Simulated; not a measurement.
# MnWO₄: which moments are parallel?

MnWO₄, monoclinic, space group P2/c (No. 13). Collinear spins, PBEsol+U. Red arrows stand for moments up, blue ones for moments down; the arrows' direction in space is only a way to draw them. Other atoms are drawn small. Thin lines mark a cell that repeats in the calculation.

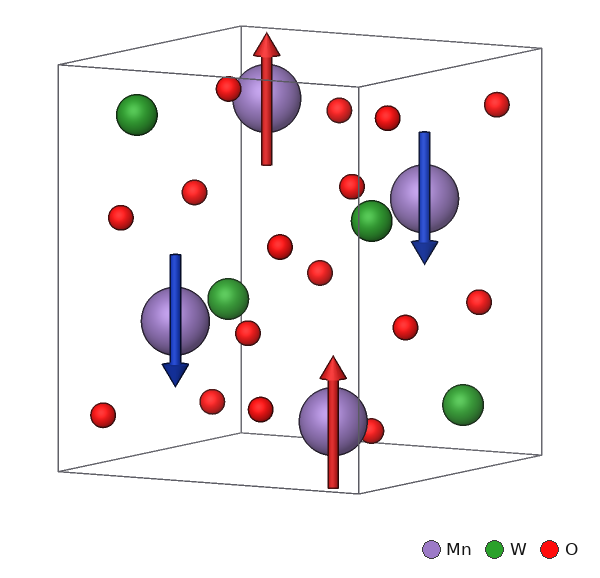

The Mn atoms carry 4.12 μB each, as the program attributes them to the atoms. Counted once each, as many moments point up as down, so the order is antiferromagnetic. Seen from any one Mn atom, of the 2 Mn at 3.29 Å, 1 is parallel and 1 antiparallel; of the 2 Mn at 4.38 Å, 1 is parallel and 1 antiparallel; both Mn at 4.82 Å are antiparallel. Whether this order is the lowest in energy takes runs of other orders to tell.

The run (SCF, PBEsol+U, spin-polarised, MnWO4, 24 atoms, k-mesh 3×6×6, cutoff 420 eV) took 36 s on 8 threads of Arm Neoverse V2, shared host.
